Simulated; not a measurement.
# Neighbours in ThS, shell by shell

ThS in the cubic space group Fm3̄m, a = 5.707 Å. The picture shows the structure after relaxing cell and atoms with r²SCAN with rVV10 dispersion.

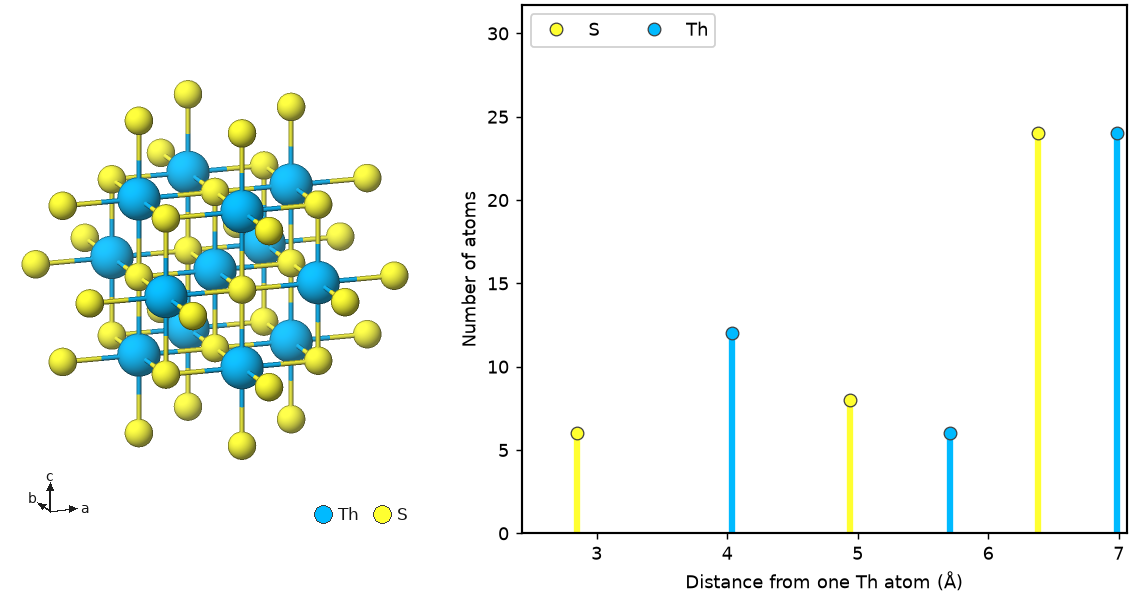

Counting outward from one Th, the atoms come in shells: 6 S at 2.85 Å, 12 Th at 4.04 Å, 8 S at 4.94 Å and 6 Th at 5.71 Å. These are the distances at which a pair distribution function of the crystal peaks. The nearest other Th atoms lie 4.04 Å away, 1.41 times as far as the first shell.

| distance (Å) | element | atoms |
| --- | --- | --- |
| 2.853 | S | 6 |
| 4.035 | Th | 12 |
| 4.942 | S | 8 |
| 5.707 | Th | 6 |
| 6.380 | S | 24 |
| 6.989 | Th | 24 |

Run time: 25 s on 2 threads of Arm Neoverse N1, shared host (cell relaxation, r2SCAN+rVV10, ThS, 2 atoms, k-mesh 8×8×8, cutoff 500 eV).
